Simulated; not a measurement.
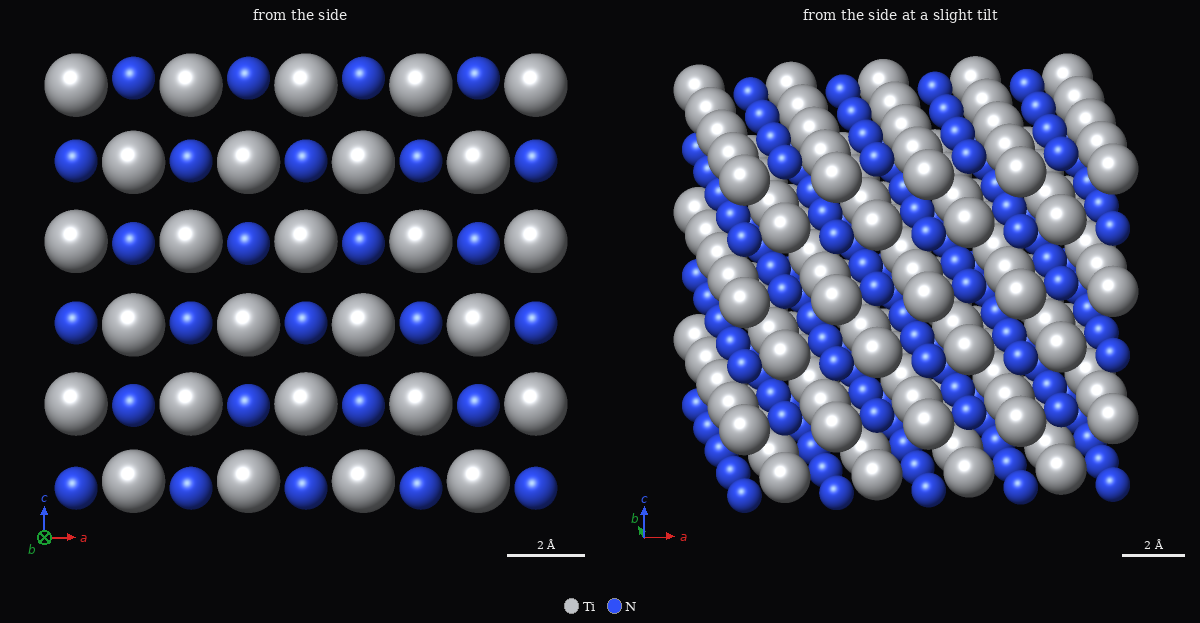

A spheres-only picture of a periodic slab, seen from the side and from the side at a slight tilt. The surface normal points up in side views; the vacuum is left out. 4×4 cells are drawn in the plane, with atoms at the edges repeated.

The cell holds 6 Ti, 6 N. The slab was cut from bulk TiN (Fm-3m).

Are the two faces alike, and what ends them?

Answer. The top face ends in N and Ti, the bottom face in N and Ti. The two faces are alike.

What is the slab's thickness, atom centre to atom centre?

Answer. About 11 Å from the lowest to the highest atom.

How are the atomic planes stacked?

Answer. Six planes: TiN / TiN / TiN / TiN / TiN / TiN.

Name the surface by its Miller indices.

Answer. (1 0 0).

Calculation details: unnamed code, DFT PBE, scalar-relativistic, plane waves, PAW; plane waves up to 420 eV, a 12×12×1 sampling of the Brillouin zone, Gaussian smearing of 0.1 eV, no spin polarisation.

How much energy takes an electron from the Fermi level to the vacuum on each side?

Answer. 2.92 eV on both faces.

The initial geometry was a structure based on an entry of the Materials Project, from which, or from its relaxed cell, a slab was cut. The atoms were relaxed in a fixed cell with DFT PBE, scalar-relativistic, plane waves, PAW.

Cost: the PBE relaxation behind this (12 atoms in its input) took 79 s (wall time) on 4 threads of Intel Xeon Platinum 8259CL (Skylake/Cascade Lake), with a peak memory of 0.91 GiB. Command: `dft run input.yaml --threads 4 --pin off --max-ram 8192MiB --backend cpu --events-out ev --progress --plain --runs-dir out`. The host was shared with other jobs. The program was a development build.
